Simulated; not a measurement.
# CuCl: states at the band edges and the Seebeck coefficient

CuCl in the cubic space group F4̄3m; a = 5.202 Å. The bands were computed in Quantum ESPRESSO with LDA on 22 × 22 × 22 k-points. Transport follows from them with one relaxation time τ for all states and with bands that stay as they are when carriers are added. The cell was relaxed with the same functional.

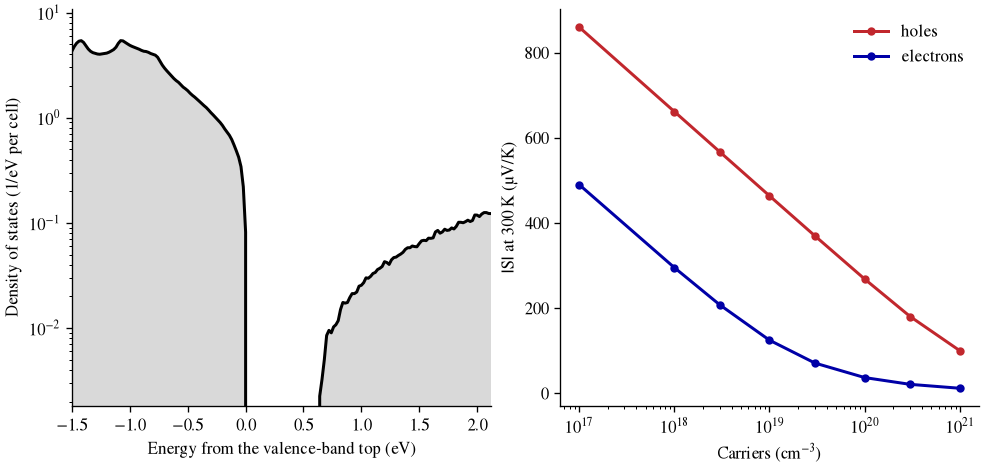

The computed gap is 0.63 eV; gaps from LDA are as a rule too small. Within 0.3 eV of the edges of the gap the cell has 0.20 states below and 0.0035 above, both spins counted. Where an edge holds more states, the same number of carriers leaves the Fermi level further out of the band, so |S| is larger for holes: 268 against 37 µV/K for electrons at 10²⁰ cm⁻³. The gap of these bands, 0.63 eV, lies far below the measured one of about 3.4 eV, so the shape of the band edges is in doubt too.

Wall times in the study that this comes from, which may hold more runs than are used here (Quantum ESPRESSO's pw.x, LDA, CuCl, 2 atoms, cutoff 45 Ry), all on 4 MPI ranks of Arm Neoverse V2, shared host:

| run | k-mesh | dense mesh | runs | wall time |
| --- | --- | --- | --- | --- |
| SCF | 6×6×6 | – | 1 | 3.5 s |
| cell relaxation | 12×12×12 | – | 1 | 3.7 min |
| SCF | 12×12×12 | – | 1 | 25 s |
| states at fixed density | 22×22×22 | 22×22×22 | 1 | 73 s |
| bands at fixed density | – | – | 2 | 4.5 to 8.2 s each |

Each time is that of one step. Some steps read the files of earlier runs, which need not all be listed here.

[This study's Quantum ESPRESSO runs used version 7.5.]
